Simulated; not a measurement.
# HfS2 (P-3m1): zone-centre modes under pressure, part 2 of 3

Wanted: Grüneisen parameters and pressure coefficients of the modes of HfS2 (P-3m1).

DFT PBE+D3(BJ), scalar-relativistic, plane waves, PAW; PAW set soft_1.

So far. Step 3 (Tight relaxation): The largest force component left is 0.69 meV/Å and the pressure is 0.006 GPa, within the tolerances set. The cell now holds 21.65 Å³/atom.

## Step 4: Zone-centre response at rest

The modes at rest are the reference of the series, and the response to a field gives the dielectric tensor and the Born charges.

File input.yaml:

```yaml
crystal:
  lattice:
    - [3.6060425997, 0.0, 0.0]
    - [-1.8030212998, 3.1229244985, 0.0]
    - [0.0, 0.0, 5.7679270065]
  atoms:
    - { symbol: S, position: [0.6666666667, 0.3333333333, 0.747524236] }
    - { symbol: S, position: [0.3333333333, 0.6666666667, 0.252475764] }
    - { symbol: Hf, position: [0.0, 0.0, 0.0] }
kpoints:
  mp_grid: { grid: [9, 9, 6] }
hamiltonian:
  xc: pbe
  dispersion: d3bj
  pseudopotentials: { kind: paw, paw: { folder: soft_1 } }
scf:
  occupations: { method: fixed }
output:
  eigenvalues: true
phonons:
  method: dfpt
  dielectric: true
  rigid_motions: translations
  raman: true
```

On the command line:

```console
dft run input.yaml --threads 4 --pin off --max-ram 10240MiB --backend cpu --events-out ev --progress --plain --runs-dir out
```

Numbers of over 12 decimals in the logs are rounded to 6 here.

What it wrote:

```text
[...]
Crystal: 3 atoms, lattice volume = 64.955 Å³
Basis set: ecut = 420 eV, 1243 PW (Γ), exchange–correlation on 50×50×80 points (8 copies of the dense FFT grid, shifted against one another)
Bands: 23, of which v1, the nominal top of the filled ones, is band 19 counted from 1 (18 counted from 0)
Symmetry: 12 space group operations
k-points: 140 of 486 (irreducible under 2 space group operations, time reversal used)
[...]
SCF iter   1: F=—  HF=-17533.580217 eV  |F-HF|=—  |Δ(HF+E_count)|=         —  Δρ=6.16e-2  dr2=7.30e0  ethr=3.10e-3  ⟨swp⟩=4.8  Hψ=12676  notcnv=0  defer=259
[...]
SCF iter  12: F=-17532.006476 eV  HF=-17532.006476 eV  |F-HF|=1.09e-11  |Δ(HF+E_count)|=  2.76e-10  Δρ=2.82e-7  dr2=7.12e-11  ethr=1.00e-12  ⟨swp⟩=10.2  Hψ=24147  notcnv=0
SCF 1 converged in 12 iterations: F = -17532.006476 eV  dr2 = 7.12e-11
[...]
NSCF: frozen V_eff on 4 k-points
DFPT response loops at Γ: preconditioner auto → Resta (q_TF=auto, 2.495 Å⁻¹)  ε∞=8.2 (no band partly filled); β = 1.00, the filter's whole step (`scf.mixing.beta` (0.50) is not read by the response loops at its default; to damp them type it under 1.00, their step now; it binds the ground state too); Broyden in place of MSR1
── the response to a field inside a basis, on 12×12×8 k-points: an SCF that follows is theirs, and a resumed run solves both again ──
Bands: 20, of which v1, the nominal top of the filled ones, is band 19 counted from 1 (18 counted from 0)
k-points: 312
[...]
Eigensolver: Dense (312 Hₖ)
SCF iter   1: F=—  HF=-17532.002822 eV  |F-HF|=—  |Δ(HF+E_count)|=         —  Δρ=1.09e-4  dr2=4.08e-6  ethr=1.00e-1
[...]
SCF iter   7: F=-17532.002822 eV  HF=-17532.002822 eV  |F-HF|=1.46e-11  |Δ(HF+E_count)|=  1.35e-10  Δρ=1.27e-7  dr2=1.53e-11  ethr=1.00e-12
SCF 1 converged in 7 iterations: F = -17532.002822 eV  dr2 = 1.53e-11
[...]
WARN: field response: ε∞ stands inside a basis, on 12×12×8 points; the force constants stand on the 9×9×6 k-mesh, whose period is 13.21 times the interband length at k = (0.0000, 0.4444, 0.0000), direct gap 2.512 eV, under 14: take them and everything formed from them as unconverged, and compare with a denser kpoints.mp_grid
SCF converged after 12 iterations
Free energy (F): -17532.006476 eV
[...]
Internal energy: -17532.006476 eV  (E = F + TS)
E sigma→0 (E₀):  -17532.006476 eV
Fermi energy:    9.063645 eV
[...]
--- Band table (eV; the first three rows and the last of 140) ---
  k-point 0: bands = [... 15 lower, 6.1548, 8.8861, 8.8861, 9.0636, 10.9135, 10.9135, 11.4662, 14.2210]
  k-point 1: bands = [... 15 lower, 6.1682, 8.5594, 8.8401, 8.8401, 10.8995, 10.8995, 11.6042, 14.3464]
  k-point 2: bands = [... 15 lower, 6.1959, 7.5798, 8.7503, 8.7503, 10.8712, 10.8712, 11.7377, 14.6179]
  k-point 139: bands = [... 15 lower, 6.4167, 6.6567, 6.9634, 7.7636, 11.4214, 11.5065, 13.0678, 14.2794]
--- Phonons (Γ-DFPT): 4 representative perturbations + reference, on 140 of 486 k-points (Σ response iterations 15) ---
  k mesh reduced under 2 symmetry operations, with k and −k counted as one. Each operation leaves every solved perturbation unchanged. A smaller set is not considered because the run solves the response to a homogeneous field
  ASR residual: 9.418e-5 → 0.000e0 eV/Å²; symmetrization residual: 5.982e-5 eV/Å²
  pairwise dispersion correction: d3bj (s6 = 1.0, s8 = 0.7875, a1 = 0.4289, a2_bohr = 4.4407), with the weights of each atom's references fixed at the reference crystal's, and the forces and stress that the weights' published response gives there kept as a pressure on the atom's counted neighbours (hamiltonian.dispersion)
  ASR residual per site (eV/Å²): 9.42e-5 9.42e-5 8.40e-5
  Γ frequencies (cm⁻¹): 0.00 0.00 0.00 150.45 150.45 257.20 257.20 304.45 331.01
  ε∞ (high-frequency dielectric tensor):
       10.663202     0.000000    -0.000000
       -0.000000    10.663202     0.000000
       -0.000000     0.000000     5.794182
  ε⁰ (static dielectric tensor: ions relaxed, cell fixed):
       42.529867     0.000000    -0.000000
        0.000000    42.529867     0.000000
       -0.000000     0.000000     6.482696
  ε⁰ − ε∞ (ionic part):
       31.866666     0.000000    -0.000000
        0.000000    31.866666     0.000000
       -0.000000     0.000000     0.688515
  softest optical mode at Γ: 150.45 cm⁻¹; the repairs (sum rule, projections) moved no ω² at Γ by more than (2.32 cm⁻¹)²
  Born effective charges Z* (e; rows j = field, columns β = displacement):
    site 0:
        -3.35100   -0.00000    0.00000
        -0.00000   -3.35100    0.00000
        -0.00000   -0.00000   -0.99676
    site 1:
        -3.35100   -0.00000    0.00000
        -0.00000   -3.35100    0.00000
         0.00000   -0.00000   -0.99676
    site 2:
         6.70199    0.00000   -0.00000
         0.00000    6.70199   -0.00000
        -0.00000    0.00000    1.99351
  Z* charge neutrality: 1.702e-3 e pre-enforcement
  solved inside a basis spanned on kpoints, on 12×12×8 k-points transformed towards the longest dipole: ε∞ is read to err by 3.9e-2, Z* by 4.4e-2 e (field_mesh: kpoints solves on kpoints); Z* is corrected for what the basis lacks
  Raman tensors (in the event stream and the table raman_tensors.tsv): an entry may err by 1.4e-1 Å², one of the second-order susceptibility by 1.1e-19 pm/V (basis, points and sum rule); their sum over the sites missed zero by 7.105e-15 Å² ahead of its enforcement
  optical modes at Γ without the LO–TO term, one row a degenerate level:
      ω (cm⁻¹)  modes    IR ((D/Å)²/amu)  static Raman (Å⁴/amu)  depolarisation
        150.45      2            43.9343                 0.0000               —
        257.20      2             0.0000               136.6923           0.750
        304.45      1             1.9436                 0.0000               —
        331.01      1             0.0000              1355.1936           0.009
  optical modes at Γ + LO–TO along q̂ = [1.0000, 0.0000, 0.0000]:
      ω (cm⁻¹)  modes    IR ((D/Å)²/amu)  static Raman (Å⁴/amu)  depolarisation
        150.45      1            21.9672                 0.0000               —
        257.20      2             0.0000               136.6923           0.750
        300.47      1            21.9672                 0.0000               —
        304.45      1             1.9436                 0.0000               —
        331.01      1             0.0000              1355.1936           0.009
  optical modes at Γ + LO–TO along q̂ = [0.0000, 1.0000, 0.0000]:
      ω (cm⁻¹)  modes    IR ((D/Å)²/amu)  static Raman (Å⁴/amu)  depolarisation
        150.45      1            21.9672                 0.0000               —
        257.20      2             0.0000               136.6923           0.750
        300.47      1            21.9672                 0.0000               —
        304.45      1             1.9436                 0.0000               —
        331.01      1             0.0000              1355.1936           0.009
  optical modes at Γ + LO–TO along q̂ = [0.0000, 0.0000, 1.0000]:
      ω (cm⁻¹)  modes    IR ((D/Å)²/amu)  static Raman (Å⁴/amu)  depolarisation
        150.45      2            43.9343                 0.0000               —
        257.20      2             0.0000               136.6923           0.750
        322.03      1             1.9436                 0.0000               —
        331.01      1             0.0000              1355.1936           0.009
```

Run time: 12 min. Hardware: 4 threads of Arm Neoverse V1, shared host; peak memory 2.9 GiB.

In the SCF lines HF is the Harris–Foulkes energy and dr2 the Hartree energy of the density residual, in eV; the loop may stop once dr2 is under the threshold and the program's other checks hold. Hψ counts applications of the Hamiltonian.

Numbers from this step:

* sum-rule residual before enforcement: 9.42e-5 eV/Å²
* miss of the charge sum rule: 0.001702 e
* estimated error of the dielectric tensor: 0.03925
* estimated error of the Born charges: 0.04407 e
* point group: -3m
* highest optical mode at the zone centre (no LO-TO term): 331.0 cm⁻¹
* lowest optical zone-centre mode: 150.4 cm⁻¹
* mean high-frequency dielectric constant: 9.040
* largest Born charge (third of the trace): 5.133 e
* mean static dielectric constant: 30.51
* top of the zone-centre spectrum with the field: 331.0 cm⁻¹

Without the LO-TO term. Patterns of degenerate modes are one choice out of their space. Modes at Γ, with each element's share of the kinetic energy:

| mode | frequency (cm⁻¹) | symmetry | S % | Hf % |
| --- | --- | --- | --- | --- |
| 1 | 0.0 | acoustic | 26 | 74 |
| 2 | 0.0 | acoustic | 26 | 74 |
| 3 | 0.0 | acoustic | 26 | 74 |
| 4 | 150.4 | Eu | 74 | 26 |
| 5 | 150.4 | Eu | 74 | 26 |
| 6 | 257.2 | Eg | 100 | 0 |
| 7 | 257.2 | Eg | 100 | 0 |
| 8 | 304.4 | A2u | 74 | 26 |
| 9 | 331.0 | A1g | 100 | 0 |

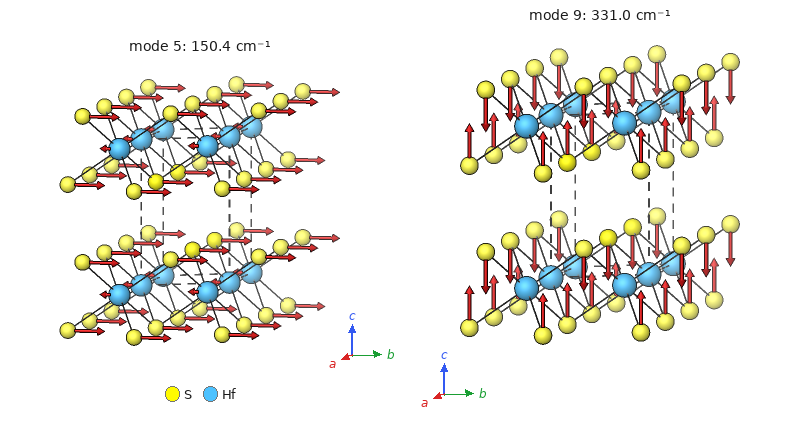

Displacement patterns of modes 5 and 9 at Γ; arrows are exaggerated. 2×1×1 cells are drawn. Some periodic images of atoms are drawn too.

Optical modes at the zone centre, without and with the macroscopic field of the longitudinal modes; each column is sorted by frequency, so a row need not hold one and the same mode. Modes with and without the field, by row:

| rank among optical modes | no field (cm⁻¹) | q along (1, 0, 0) (cm⁻¹) | q along (0, 0, 1) (cm⁻¹) |
| --- | --- | --- | --- |
| 1 | 150.4 | 150.4 | 150.4 |
| 2 | 150.4 | 257.2 | 150.4 |
| 3 | 257.2 | 257.2 | 257.2 |
| 4 | 257.2 | 300.5 | 257.2 |
| 5 | 304.4 | 304.4 | 322 |
| 6 | 331 | 331 | 331 |

Born charge (rows field, columns displacement) (e), principal values of the symmetric part by kind of site:

| atom | atoms with these values | low | middle | high | mean |
| --- | --- | --- | --- | --- | --- |
| S1 | 2 | -3.35 | -3.35 | -1.00 | -2.57 |
| Hf3 | 1 | 1.99 | 6.70 | 6.70 | 5.13 |

In full for S1:

```
-3.35  0.00  0.00
 0.00 -3.35  0.00
 0.00  0.00 -1.00
```

High-frequency dielectric tensor:

```
10.66  0.00  0.00
 0.00 10.66  0.00
 0.00  0.00  5.79
```

Static dielectric tensor (ions relaxed, fixed cell):

```
42.53  0.00  0.00
 0.00 42.53  0.00
 0.00  0.00  6.48
```

Transverse modes. Infrared lines, with heights relative to the strongest:

| position (cm⁻¹) | label | relative intensity |
| --- | --- | --- |
| 150 | Eu | 100 |
| 257 | Eg | 0.0 |
| 304 | A2u | 4.4 |
| 331 | A1g | 0.0 |

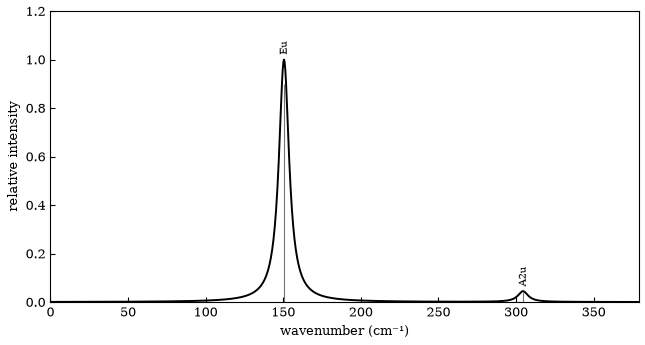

The infrared spectrum, broadened with Lorentzians of width 8 cm⁻¹; bars mark the lines.

Activity x (w_L - w)^4 (n + 1)/w, 532 nm, 300 K; the tensors are static ones, while 532 nm light lies above the computed direct gap, where resonance would change the heights; modes without the macroscopic field alone. Lines of the Raman spectrum (strongest = 100):

| position (cm⁻¹) | label | relative intensity |
| --- | --- | --- |
| 150 | Eu | 0.0 |
| 257 | Eg | 15 |
| 304 | A2u | 0.0 |
| 331 | A1g | 100 |

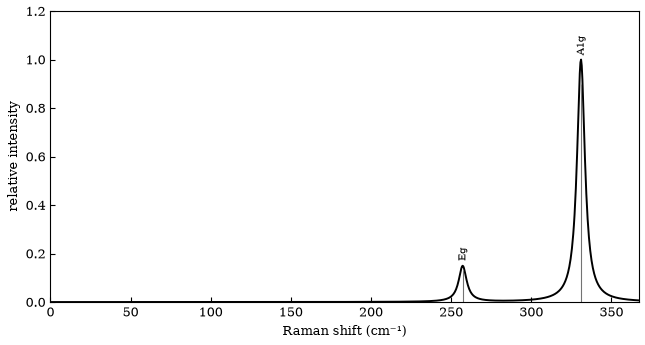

The Raman spectrum, broadened with Lorentzians of width 6 cm⁻¹; bars mark the lines.

Before it was imposed, the acoustic sum rule was missed by 9.4e-5 eV/Å² and the charge sum rule by 0.0017 e. Small misses are needed for a sound result but don't prove that mesh and cutoff are converged. The lowest optical mode is real, 150 cm⁻¹.

The log warns of the k mesh: “the force constants stand on the 9×9×6 k-mesh, whose period is 13.21 times the interband length at k = (0.0000, 0.4444, 0.0000), direct gap 2.512 eV, under 14: take them and everything formed from them as unconverged”. So the frequencies of this run count as unconverged too.

## Step 5: A member of the series: 1.06 times the volume at rest

The cell is set to 1.06 times the volume at rest, and shape and atoms relax at that volume.

input.yaml, the sections that differ from step 4:

```yaml
crystal:
  lattice:
    - [3.6482026146, 0.0, 0.0]
    - [-1.8241013073, 3.1594361425, 0.0]
    - [0.0, 0.0, 5.9735076788]
  atoms:
    - { symbol: S, position: [0.6666666667, 0.3333333333, 0.7552559154] }
    - { symbol: S, position: [0.3333333333, 0.6666666667, 0.2447440846] }
    - { symbol: Hf, position: [0.0, 0.0, 0.0] }
scf:
  occupations: { method: gaussian, width: 0.02 }
output:
  forces: true
  stress: true
  eigenvalues: true
relax:
  adjacent_minimum: "off"
  f_tol: 0.001
  max_steps: 60
  cell: { stress_tol: 0.01, fix: [volume] }
# kpoints, hamiltonian: as in step 4
# phonons: removed
```

What it wrote:

```text
[...]
Crystal: 3 atoms, lattice volume = 68.852 Å³
Basis set: ecut = 420 eV, 1315 PW (Γ), exchange–correlation on 50×50×80 points (8 copies of the dense FFT grid, shifted against one another)
Bands: 23, of which v1, the nominal top of the filled ones, is band 19 counted from 1 (18 counted from 0)
Symmetry: 12 space group operations
[...]
k-points: 62 of 486
[...]
--- Relaxed structure (4 steps of the walk, 3 accepted, 1 SCFs on fresh bases) ---
[...]
cell:  # Å, volume = 68.8522 Å³
    - [3.631815, 0, 2.110301217625242e-18]
    - [-1.815908, 3.145244, -1.0551506088126208e-18]
    - [3.4553729218356103e-18, 0, 6.027536]
  atoms:
    - { symbol: S, position: [0.666667, 0.333333, 0.759200] }
    - { symbol: S, position: [0.333333, 0.666667, 0.240800] }
    - { symbol: Hf, position: [0, 0, 0.0] }
[key lines of the parts left out:]
SCF converged after 9 iterations
Free energy (F): -17531.988027 eV
Fermi energy:    8.573792 eV
P = ⅓ Tr σ = -1.3242 GPa (-13.242 kbar)
```

Run time: 8.9 s. Hardware: 4 threads; peak memory 0.43 GiB.

Relaxation path:

| step | energy less that of the first step (eV) | largest force component (eV/Å) | pressure (GPa) | volume (Å³) |
| --- | --- | --- | --- | --- |
| 1 | 0.0000 | 0.2235 | -2.74 | 68.85 |
| 2 | 0.0005 | 0.2777 | -0.10 | 68.85 |
| 3 | -0.0055 | 0.0226 | -1.59 | 68.85 |
| 4 | -0.0058 | 0.0005 | -1.33 | 68.85 |
| 5* | -0.0058 | 0.0005 | -1.32 | 68.85 |

Relaxation steps marked * repeat the geometry before them on a plane-wave basis chosen anew for their cell, so energy and pressure can jump there. Relaxation step 2 was tried and not accepted.

Forces are held to the 12 operations that the run works with; a distortion that breaks them can't arise in this run.

| conventional cell, symmetrised | before | after | change |
| --- | --- | --- | --- |
| a (Å) | 3.648 | 3.632 | -0.4 % |
| b (Å) | 3.648 | 3.632 | -0.4 % |
| c (Å) | 5.974 | 6.028 | +0.9 % |
| volume (Å³/atom) | 22.95 | 22.95 | +0.0 % |

The atoms that moved most (Å, as changes of fractional coordinates times the final cell):

| atom | dx | dy | dz | length |
| --- | --- | --- | --- | --- |
| S1 | 0.000 | 0.000 | 0.024 | 0.024 |
| S2 | 0.000 | 0.000 | -0.024 | 0.024 |

Final coordinates:

```xyz
3
Lattice="3.6318 0.0000 0.0000 -1.8159 3.1452 0.0000 0.0000 0.0000 6.0275" Properties=species:S:1:pos:R:3 pbc="T T T"
S     1.8159    1.0484    4.5761
S     0.0000    2.0968    1.4514
Hf    0.0000    0.0000    0.0000
```

This step gave:

* pressure: -1.324 GPa
* gap on the k-mesh: 1.137 eV
* volume per atom: 22.95 Å³

The largest force component left is 0.48 meV/Å, at a pressure of -1.32 GPa.

(Continued in part 3 of 3.)

[Logs are printed without paths, hosts, clocks, repeated set-up lines and the standing remarks that a program may print on its own settings, such as how far it seeks lower states.]

[Hosts, paths, dates, database ids (printed as entryN), source tags and the programs' standing remarks are cut or masked in the printed files.]
